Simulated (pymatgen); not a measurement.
# Replacing Ti by Ce in TiMo: what the powder lines tell

TiMo (space group Cmmm, No. 65), with a = 3.187 Å, b = 4.721 Å and c = 4.251 Å (computed by DFT). Kinematic patterns for neutrons of 2.0775 Å, with 30 % of the Ti atoms replaced at random by Ce. Each pattern is scaled to its strongest line.

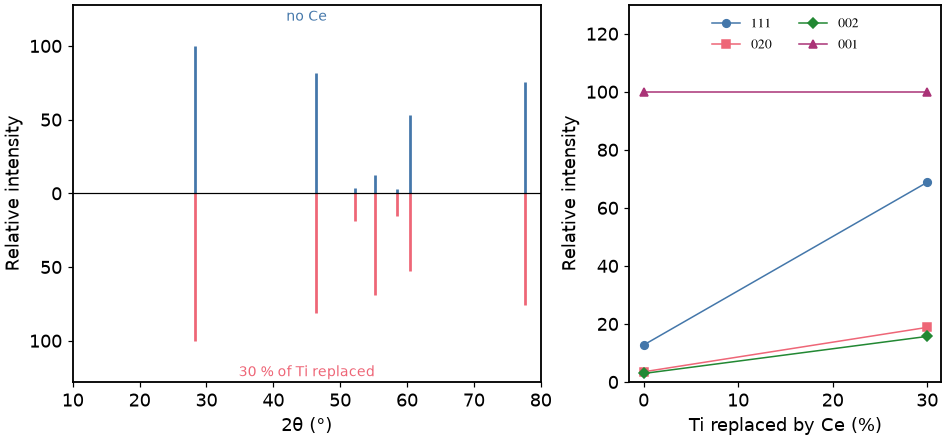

(111) at 55.16° changes most, from 13 % of the strongest line to 69 %. The cell was kept fixed, so the lines stay where they are; in a real solid solution the lattice constants would change too and shift them. The run says nothing on whether this crystal structure is the stable one.

What the underlying runs cost (pymatgen, neutron powder pattern, TiMo): 2 runs, 1.9 s each, on 1 thread of Arm Neoverse N1, shared host.
